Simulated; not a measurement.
# TiO seen along its three axes

TiO in the hexagonal space group P6̄2m; a = 4.958 Å and c = 2.837 Å. Cell and atoms were relaxed with PBEsol.

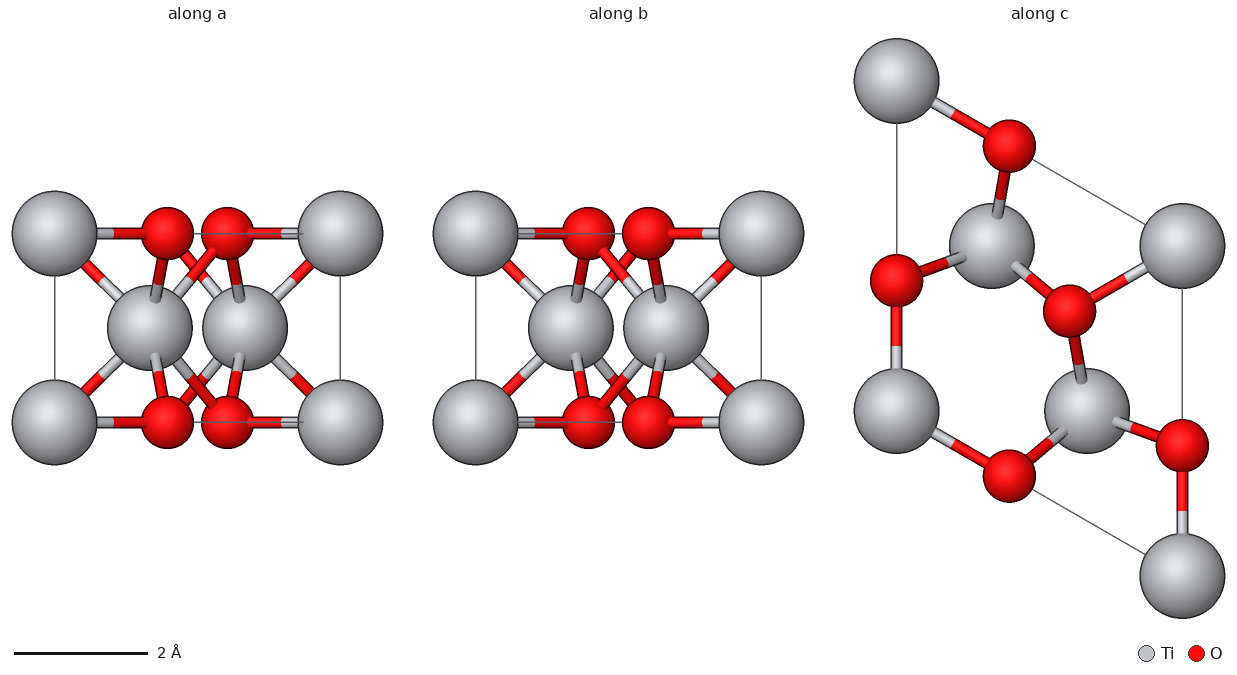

Down c the outline of the cell is a rhombus with angles of 60° and 120°, 4.96 Å on a side. The other two views show the cell's height c = 2.84 Å.

Atoms that lie behind one another merge in such a view: the 20 balls drawn show at 10 places down a, 10 places down b and 11 places down c.

The run says nothing on whether this crystal structure is the stable one.

Measured cost: 1.8 min on 1 thread of Arm Neoverse V1, shared host (cell relaxation, PBEsol, TiO, 6 atoms, k-mesh 9×9×13, cutoff 420 eV).
